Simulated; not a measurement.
**YHSe (P-6m2): how far a G0W0 gap depends on its settings**

How well converged is a G0W0 gap of YHSe in the database structure?

The runs shown are made with an electronic-structure code. G0W0, plane waves. Spin-unpolarised throughout; all numbers are computed.

1 further run of the same task is left out (it didn't finish).

**1. Starting point**

The cell was relaxed beforehand with r2SCAN.

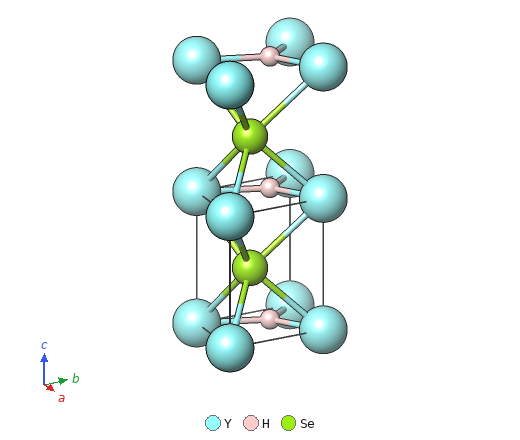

The structure, slightly off an axis: yttrium light teal, hydrogen pink, selenium green. 1×1×2 cells are drawn.

The structure in full:

```
Y H Se
1.0
     3.83876    0.00000    0.00000
    -1.91938    3.32446    0.00000
     0.00000    0.00000    3.91834
Y H Se
1 1 1
Cartesian
  0.0000 0.0000 0.0000
  0.0000 2.2163 0.0000
  1.9194 1.1082 1.9592
```

**2. From PBE, 60 empty bands, 80 eV**

File input.yaml:

```yaml
crystal:
  lattice:
    - [3.8387608593, 0.0, 0.0]
    - [-1.9193804296, 3.3244644232, 0.0]
    - [0.0, 0.0, 3.9183359365]
  atoms:
    - { symbol: "Y", position: [0.0, 0.0, 0.0] }
    - { symbol: H, position: [0.3333333333, 0.6666666667, 0.0] }
    - { symbol: Se, position: [0.6666666667, 0.3333333333, 0.5] }
kpoints:
  mp_grid: { grid: [6, 6, 2] }
hamiltonian:
  xc: pbe
  pseudopotentials: { paw: { folder: soft_1 } }
scf:
  occupations: { method: fixed }
gw:
  n_empty_bands: 60
  ecut_chi: 80
  qp_bands: [v1, c1]
  qp_kpoints: band_edges
  screening: { model: contour_deformation }
```

On the command line:

```
> dft run input.yaml --threads 4 --pin off --max-ram 4608MiB --backend cpu --events-out ev --progress --plain --runs-dir out
```

Log:

```text
Warning: RAYON_NUM_THREADS=4 ignored (pool sized by the plan → 4); use --threads N
Engine: dft, aarch64-unknown-linux-gnu
Pseudopotentials: kind: paw
Pseudopotential: Y, paw, valence charge 11, recommended cutoff 420 eV (normal), <dir>
Pseudopotential: H, paw, valence charge 1, recommended cutoff 420 eV (normal), <dir>
Pseudopotential: Se, paw, valence charge 16, recommended cutoff 420 eV (normal), <dir>
Functional definition: PBE
  parameter kappa = 0.804
  parameter beta = 0.06672455060314922
  exchange = pbe_x(kappa = kappa, mu = beta*pi^2/3)
  correlation = pbe_c(beta = beta)
Crystal: 3 atoms, lattice volume = 50.005 Å³
Basis set: ecut = 420 eV, 961 PW (Γ)
Bands: 18, of which v1, the nominal top of the filled ones, is band 14 counted from 1 (13 counted from 0)
Symmetry: 12 space group operations
Space group: P-6m2 (ITA 187), of the structure as read, at distance tolerance 3.7e-5 Å
k-points: 14 of 72 (time reversal used)
Non-local potential: Y, projectors of the file, l = 0: 3, l = 1: 2, l = 2: 2, l = 3: 1
Non-local potential: H, projectors of the file, l = 0: 2, l = 1: 1
Non-local potential: Se, projectors of the file, l = 0: 2, l = 1: 2, l = 2: 3, l = 3: 1
PAW form: soft (Blöchl's): semilocal exchange-correlation on the pseudo side does not see the compensation charge
PAW one-centre angular grid: Y, 590 points (default); XC on 64 Gauss nodes
PAW one-centre angular grid: H, 110 points (default); XC on 64 Gauss nodes
PAW one-centre angular grid: Se, 590 points (default); XC on 64 Gauss nodes
Initial density: superposition of atomic densities (chi_scale 0.1, normalization cell, long waves kept (reshape's long-wave potential 0.00 eV rms))
Initial wavefunctions: pseudopotential atomic-orbital guess
Functional: x = pbe(κ = 0.804, μ = 0.2195149727645171), c = pbe(β = 0.06672455060314922)
SCF iter   1: F=—  HF=-9339.234988 eV  |F-HF|=—  |Δ(HF+E_count)|=         —  Δρ=6.82e-2  dr2=3.89e0  ethr=3.10e-3  ⟨swp⟩=4.1  Hψ=996  notcnv=0  defer=14
preconditioner: auto → none  [insulator: Δε(μ)=1.232 eV  Ē_g=7.873 eV  n_scr=8 (ndim 8)  ℏωp=16.6 eV  f_vac=0.000  ε∞_Penn≈5.4]
SCF iter   2: F=—  HF=-9338.072732 eV  |F-HF|=—  |Δ(HF+E_count)|=    1.16e0  Δρ=2.85e-2  dr2=5.25e-1  ethr=3.10e-3  ⟨swp⟩=3.6  Hψ=653  notcnv=0  defer=24
SCF iter   3: F=—  HF=-9337.909284 eV  |F-HF|=—  |Δ(HF+E_count)|=   1.63e-1  Δρ=1.20e-2  dr2=4.14e-2  ethr=1.88e-3  ⟨swp⟩=2.8  Hψ=543  notcnv=0  defer=23
SCF iter   4: F=—  HF=-9337.905131 eV  |F-HF|=—  |Δ(HF+E_count)|=   4.15e-3  Δρ=2.56e-3  dr2=1.85e-3  ethr=1.48e-4  ⟨swp⟩=2.4  Hψ=374  notcnv=0  defer=26
SCF iter   5: F=—  HF=-9337.905770 eV  |F-HF|=—  |Δ(HF+E_count)|=   6.40e-4  Δρ=3.36e-4  dr2=3.06e-5  ethr=6.62e-6  ⟨swp⟩=2.1  Hψ=478  notcnv=0  defer=27
SCF iter   6: F=—  HF=-9337.905810 eV  |F-HF|=—  |Δ(HF+E_count)|=   3.97e-5  Δρ=1.05e-4  dr2=2.64e-6  ethr=1.09e-7  ⟨swp⟩=2.0  Hψ=451  notcnv=0  defer=18
SCF iter   7: F=-9337.905812 eV  HF=-9337.905812 eV  |F-HF|=1.27e-8  |Δ(HF+E_count)|=   1.51e-6  Δρ=1.25e-5  dr2=4.90e-8  ethr=3.57e-10  ⟨swp⟩=3.9  Hψ=1123  notcnv=0
SCF 1 converged in 7 iterations: F = -9337.905812 eV  dr2 = 4.90e-8
NSCF: frozen V_eff on 14 k-points
G₀W₀ screening: q 1/14
G₀W₀ screening: q 2/14 (q-point 11)
G₀W₀ screening: q 3/14 (q-point 12)
G₀W₀ screening: q 4/14 (q-point 3)
G₀W₀ screening: q 5/14 (q-point 4)
G₀W₀ screening: q 6/14 (q-point 5)
G₀W₀ screening: q 7/14 (q-point 6)
G₀W₀ screening: q 8/14 (q-point 9)
G₀W₀ screening: q 9/14 (q-point 10)
G₀W₀ screening: q 10/14 (q-point 7)
G₀W₀ screening: q 11/14 (q-point 8)
G₀W₀ screening: q 12/14 (q-point 13)
G₀W₀ screening: q 13/14 (q-point 14)
G₀W₀ screening: q 14/14 (q-point 2)
G₀W₀ self-energy: k 1/8
G₀W₀ self-energy: k 2/8
G₀W₀ self-energy: k 3/8
G₀W₀ self-energy: k 4/8
G₀W₀ self-energy: k 5/8
G₀W₀ self-energy: k 6/8
G₀W₀ self-energy: k 7/8
G₀W₀ self-energy: k 8/8
SCF converged after 7 iterations
Free energy (F): -9337.905812 eV
Harris-Foulkes:  -9337.905812 eV  (|F-HF|=1.27e-8)
Internal energy: -9337.905812 eV  (E = F + TS)
E sigma→0 (E₀):  -9337.905812 eV
Fermi energy:    10.170059 eV
--- Per-component energies (eV) ---
  E_band       = -446.364338
  E_kinetic    = 443.024380
  E_local      = -3110.359498  (includes V_loc(G=0)·N_el)
  E_nonlocal   = -328.580634
  E_hartree    = 1543.568263
  E_xc         = -275.557794
  E_vxc        = -311.323384  (∫ρ·V_xc dr)
  E_paw        = -4945.883210  (= ΣΔE_a)
  E_vpaw       = -226.262721  (= ΣTr[D̂ρ^β])
  E_aug_tail   = -0.001356  (compensation charges beyond the density's cutoff)
  E_ewald      = -2664.115962
  E_smearing   = -0.000000  (= −TS)
  E_closure    = 0.000000  (closes the sum)
  Σ components = -9337.905812   (vs F -9337.905812, Δ=0.00e0)
--- Band table (eV; the first three rows and the last of 14) ---
  k-point 0: bands = ["-36.6464", "-36.6453", "-36.6453", "-36.6294", "-36.6294", "-31.9006", "-11.8787", "-11.7918", "-11.7918", "-2.8583", "6.6197", "8.6159", "8.7661", "8.7661", "11.7465", "14.0715", "14.0715", "14.2657"]
  k-point 1: bands = ["-36.6459", "-36.6454", "-36.6454", "-36.6294", "-36.6294", "-31.8924", "-12.0838", "-11.7767", "-11.7767", "-2.0361", "3.9966", "9.1791", "9.1791", "10.1701", "12.0748", "12.0748", "14.0230", "14.0230"]
  k-point 2: bands = ["-36.6463", "-36.6453", "-36.6453", "-36.6294", "-36.6292", "-31.8951", "-11.8754", "-11.8679", "-11.8079", "-2.6409", "6.2782", "8.3573", "8.4139", "8.8145", "12.6968", "13.3799", "14.0851", "14.1402"]
  k-point 13: bands = ["-36.6459", "-36.6456", "-36.6456", "-36.6291", "-36.6290", "-31.8682", "-11.9797", "-11.9774", "-11.9656", "-1.8758", "6.3809", "6.7000", "7.1257", "7.8135", "14.3085", "14.6000", "15.4035", "15.9911"]
--- G₀W₀: contour deformation, 6 samples at zero and on the imaginary axis and 1 off it, 72 q-points, 60 empty bands' worth ---
  eigenvalues of the whole cell's RPA ε∞ on this k-mesh (on a slab, of 1 + 4πα/V) = 9.2255, 9.2255, 10.1079; static W/v taken at q = 0 is 0.096905
  bands read: the sum over 74 bands ends inside a degenerate multiplet in 1 slot, whose members it reads at an even weight; the widest, k=1: bands 74 to 75 (counted from 1) at 1/2 each
  gw.qp_kpoints: band_edges: 8 of 14 stored k-points solved, in 1 pass; an edge of the gap read off the rows below is read off those points alone
    valence top: of the k-points left out ik 6 came nearest to being solved in a further pass, in band 14 (counted from 1, as in the quasiparticle table): it holds the edge there only if its correction is more favourable than any solved in that band by at least 1.301 eV; those differ by 0.129 eV
    conduction bottom: of the k-points left out ik 2 came nearest to being solved in a further pass, in band 15 (counted from 1, as in the quasiparticle table): it holds the edge there only if its correction is more favourable than any solved in that band by at least 0.950 eV; those differ by 0.299 eV
    ik  band        ε_KS         Σx   Σc(E_QP)       V_xc       Z   E_QP_lin       E_QP  E_QP is
     0    14      8.7661   -16.4813     1.8503   -14.3297  0.7712     8.4637     8.4648  root
     0    15     11.7465    -8.2721    -3.5882   -12.2955  0.8002    12.1831    12.1816  root
     1    14     10.1701   -15.6123     1.3375   -14.0098  0.7829     9.9045     9.9050  root
     1    15     12.0748    -8.7035    -4.0947   -13.4935  0.7907    12.7752    12.7702  root
     3    14      8.9065   -15.1247     1.5886   -13.2391  0.7719     8.6084     8.6095  root
     3    15     12.5511    -8.6926    -4.3162   -13.7433  0.7866    13.2923    13.2857  root
     4    14      8.8654   -17.2747     2.2371   -14.6478  0.7698     8.4736     8.4756  root
     4    15     12.3533    -8.2551    -4.0640   -12.8532  0.7893    12.8906    12.8874  root
     7    14      8.0174   -16.7809     2.3387   -14.0480  0.7584     7.6205     7.6232  root
     7    15     13.9263    -8.5789    -4.4347   -13.6724  0.7840    14.5913    14.5851  root
     8    14      8.9058   -16.2675     1.9350   -14.0010  0.7697     8.5729     8.5743  root
     8    15     12.4564    -8.7664    -4.1391   -13.5071  0.7859    13.0624    13.0581  root
    10    14      9.2351   -16.4025     1.9798   -14.0851  0.7702     8.8961     8.8975  root
    10    15     12.5594    -8.3347    -4.2555   -13.1914  0.7852    13.1652    13.1606  root
    12    14      9.5060   -16.3368     1.9231   -14.0903  0.7708     9.1814     9.1826  root
    12    15     12.3872    -8.3243    -4.4032   -13.4296  0.7873    13.0951    13.0892  root
```

Wall time 8.2 s (4 threads of Arm Neoverse V1, shared host); peak memory 0.37 GiB.

With 60 empty bands and 80 eV for the screening, the 6×6×2 mesh shows 1.58 eV for PBE and 2.28 eV for the quasiparticles (+0.70 eV). The renormalisation factors Z of the two edge bands lie between 0.76 and 0.80.

**3. From PBE, 60 empty bands, 80 eV, plasmon_pole_fit_frequency 5**

input.yaml, as its differences from that of step 2:

```diff
@@ -21,2 +21,3 @@
   qp_kpoints: band_edges
-  screening: { model: contour_deformation }
+  screening: { model: godby_needs }
+  plasmon_pole_fit_frequency: 5
```

On the command line:

```
> dft run input.yaml --threads 4 --pin off --max-ram 4608MiB --backend cpu --events-out ev --progress --plain --runs-dir out
```

Log:

```text
Warning: RAYON_NUM_THREADS=4 ignored (pool sized by the plan → 4); use --threads N
[... 10 set-up lines as earlier in the session ...]
Crystal: 3 atoms, lattice volume = 50.005 Å³
Basis set: ecut = 420 eV, 961 PW (Γ)
Bands: 18, of which v1, the nominal top of the filled ones, is band 14 counted from 1 (13 counted from 0)
[... 2 set-up lines as earlier in the session ...]
k-points: 14 of 72 (time reversal used)
[... 10 set-up lines as earlier in the session ...]
SCF iter   1: F=—  HF=-9339.234988 eV  |F-HF|=—  |Δ(HF+E_count)|=         —  Δρ=6.82e-2  dr2=3.89e0  ethr=3.10e-3  ⟨swp⟩=4.1  Hψ=996  notcnv=0  defer=14
preconditioner: auto → none  [insulator: Δε(μ)=1.232 eV  Ē_g=7.873 eV  n_scr=8 (ndim 8)  ℏωp=16.6 eV  f_vac=0.000  ε∞_Penn≈5.4]
SCF iter   2: F=—  HF=-9338.072732 eV  |F-HF|=—  |Δ(HF+E_count)|=    1.16e0  Δρ=2.85e-2  dr2=5.25e-1  ethr=3.10e-3  ⟨swp⟩=3.6  Hψ=653  notcnv=0  defer=24
SCF iter   3: F=—  HF=-9337.909284 eV  |F-HF|=—  |Δ(HF+E_count)|=   1.63e-1  Δρ=1.20e-2  dr2=4.14e-2  ethr=1.88e-3  ⟨swp⟩=2.8  Hψ=543  notcnv=0  defer=23
SCF iter   4: F=—  HF=-9337.905131 eV  |F-HF|=—  |Δ(HF+E_count)|=   4.15e-3  Δρ=2.56e-3  dr2=1.85e-3  ethr=1.48e-4  ⟨swp⟩=2.4  Hψ=374  notcnv=0  defer=26
SCF iter   5: F=—  HF=-9337.905770 eV  |F-HF|=—  |Δ(HF+E_count)|=   6.40e-4  Δρ=3.36e-4  dr2=3.06e-5  ethr=6.62e-6  ⟨swp⟩=2.1  Hψ=478  notcnv=0  defer=27
SCF iter   6: F=—  HF=-9337.905810 eV  |F-HF|=—  |Δ(HF+E_count)|=   3.97e-5  Δρ=1.05e-4  dr2=2.64e-6  ethr=1.09e-7  ⟨swp⟩=2.0  Hψ=451  notcnv=0  defer=18
SCF iter   7: F=-9337.905812 eV  HF=-9337.905812 eV  |F-HF|=1.27e-8  |Δ(HF+E_count)|=   1.51e-6  Δρ=1.25e-5  dr2=4.90e-8  ethr=3.57e-10  ⟨swp⟩=3.9  Hψ=1123  notcnv=0
SCF 1 converged in 7 iterations: F = -9337.905812 eV  dr2 = 4.90e-8
NSCF: frozen V_eff on 14 k-points
G₀W₀ screening: q 1/14
G₀W₀ screening: q 2/14 (q-point 11)
G₀W₀ screening: q 3/14 (q-point 12)
G₀W₀ screening: q 4/14 (q-point 3)
G₀W₀ screening: q 5/14 (q-point 4)
G₀W₀ screening: q 6/14 (q-point 5)
G₀W₀ screening: q 7/14 (q-point 6)
G₀W₀ screening: q 8/14 (q-point 9)
G₀W₀ screening: q 9/14 (q-point 10)
G₀W₀ screening: q 10/14 (q-point 7)
G₀W₀ screening: q 11/14 (q-point 8)
G₀W₀ screening: q 12/14 (q-point 13)
G₀W₀ screening: q 13/14 (q-point 14)
G₀W₀ screening: q 14/14 (q-point 2)
G₀W₀ self-energy: k 1/8
G₀W₀ self-energy: k 2/8
G₀W₀ self-energy: k 3/8
G₀W₀ self-energy: k 4/8
G₀W₀ self-energy: k 5/8
G₀W₀ self-energy: k 6/8
G₀W₀ self-energy: k 7/8
G₀W₀ self-energy: k 8/8
SCF converged after 7 iterations
Free energy (F): -9337.905812 eV
Harris-Foulkes:  -9337.905812 eV  (|F-HF|=1.27e-8)
Internal energy: -9337.905812 eV  (E = F + TS)
E sigma→0 (E₀):  -9337.905812 eV
Fermi energy:    10.170059 eV
--- Per-component energies (eV) ---
  E_band       = -446.364338
  E_kinetic    = 443.024380
  E_local      = -3110.359498  (includes V_loc(G=0)·N_el)
  E_nonlocal   = -328.580634
  E_hartree    = 1543.568263
  E_xc         = -275.557794
  E_vxc        = -311.323384  (∫ρ·V_xc dr)
  E_paw        = -4945.883210  (= ΣΔE_a)
  E_vpaw       = -226.262721  (= ΣTr[D̂ρ^β])
  E_aug_tail   = -0.001356  (compensation charges beyond the density's cutoff)
  E_ewald      = -2664.115962
  E_smearing   = -0.000000  (= −TS)
  E_closure    = 0.000000  (closes the sum)
  Σ components = -9337.905812   (vs F -9337.905812, Δ=0.00e0)
--- Band table (eV; the first three rows and the last of 14) ---
  k-point 0: bands = ["-36.6464", "-36.6453", "-36.6453", "-36.6294", "-36.6294", "-31.9006", "-11.8787", "-11.7918", "-11.7918", "-2.8583", "6.6197", "8.6159", "8.7661", "8.7661", "11.7465", "14.0715", "14.0715", "14.2657"]
  k-point 1: bands = ["-36.6459", "-36.6454", "-36.6454", "-36.6294", "-36.6294", "-31.8924", "-12.0838", "-11.7767", "-11.7767", "-2.0361", "3.9966", "9.1791", "9.1791", "10.1701", "12.0748", "12.0748", "14.0230", "14.0230"]
  k-point 2: bands = ["-36.6463", "-36.6453", "-36.6453", "-36.6294", "-36.6292", "-31.8951", "-11.8754", "-11.8679", "-11.8079", "-2.6409", "6.2782", "8.3573", "8.4139", "8.8145", "12.6968", "13.3799", "14.0851", "14.1402"]
  k-point 13: bands = ["-36.6459", "-36.6456", "-36.6456", "-36.6291", "-36.6290", "-31.8682", "-11.9797", "-11.9774", "-11.9656", "-1.8758", "6.3809", "6.7000", "7.1257", "7.8135", "14.3085", "14.6000", "15.4035", "15.9911"]
--- G₀W₀: ω_p = 5.0000 eV, 72 q-points, 60 empty bands' worth ---
  eigenvalues of the whole cell's RPA ε∞ on this k-mesh (on a slab, of 1 + 4πα/V) = 9.2255, 9.2255, 10.1079; static W/v taken at q = 0 is 0.096905
  GN-PPA: 101956/476941 pairs with Re ω̃² < 0 across q-mesh
  bands read: the sum over 74 bands ends inside a degenerate multiplet in 1 slot, whose members it reads at an even weight; the widest, k=1: bands 74 to 75 (counted from 1) at 1/2 each
  gw.qp_kpoints: band_edges: 8 of 14 stored k-points solved, in 1 pass; an edge of the gap read off the rows below is read off those points alone
    valence top: of the k-points left out ik 6 came nearest to being solved in a further pass, in band 14 (counted from 1, as in the quasiparticle table): it holds the edge there only if its correction is more favourable than any solved in that band by at least 1.301 eV; those differ by 0.145 eV
    conduction bottom: of the k-points left out ik 2 came nearest to being solved in a further pass, in band 15 (counted from 1, as in the quasiparticle table): it holds the edge there only if its correction is more favourable than any solved in that band by at least 0.950 eV; those differ by 0.283 eV
    ik  band        ε_KS         Σx   Σc(E_QP)       V_xc       Z   E_QP_lin       E_QP  E_QP is
     0    14      8.7661   -16.4813     2.0428   -14.3297  0.7553     8.6572     8.6573  root
     0    15     11.7465    -8.2721    -3.4546   -12.2955  0.7820    12.3178    12.3153  root
     1    14     10.1701   -15.6123     1.5434   -14.0098  0.7622    10.1109    10.1110  root
     1    15     12.0748    -8.7035    -3.9725   -13.4935  0.7746    12.8987    12.8924  root
     3    14      8.9065   -15.1247     1.7928   -13.2391  0.7545     8.8137     8.8138  root
     3    15     12.5511    -8.6926    -4.1986   -13.7433  0.7715    13.4109    13.4033  root
     4    14      8.8654   -17.2747     2.4307   -14.6478  0.7538     8.6688     8.6692  root
     4    15     12.3533    -8.2551    -3.9330   -12.8532  0.7727    13.0228    13.0184  root
     7    14      8.0174   -16.7809     2.5293   -14.0480  0.7456     7.8133     7.8138  root
     7    15     13.9263    -8.5789    -4.3287   -13.6724  0.7701    14.6978    14.6911  root
     8    14      8.9058   -16.2675     2.1281   -14.0010  0.7536     8.7673     8.7675  root
     8    15     12.4564    -8.7664    -4.0113   -13.5071  0.7699    13.1912    13.1858  root
    10    14      9.2351   -16.4025     2.1747   -14.0851  0.7531     9.0923     9.0925  root
    10    15     12.5594    -8.3347    -4.1324   -13.1914  0.7694    13.2893    13.2837  root
    12    14      9.5060   -16.3368     2.1183   -14.0903  0.7530     9.3777     9.3779  root
    12    15     12.3872    -8.3243    -4.2924   -13.4296  0.7715    13.2071    13.2000  root
```

Wall time 7.8 s (4 threads of Arm Neoverse V1, shared host); peak memory 0.37 GiB.

On its 6×6×2 mesh the gap goes from 1.58 eV (PBE) to 2.20 eV, a shift of +0.62 eV, with 60 empty bands and a screening cutoff of 80 eV. The renormalisation factors Z of the two edge bands lie between 0.75 and 0.78.

[end of part 1 of 2]
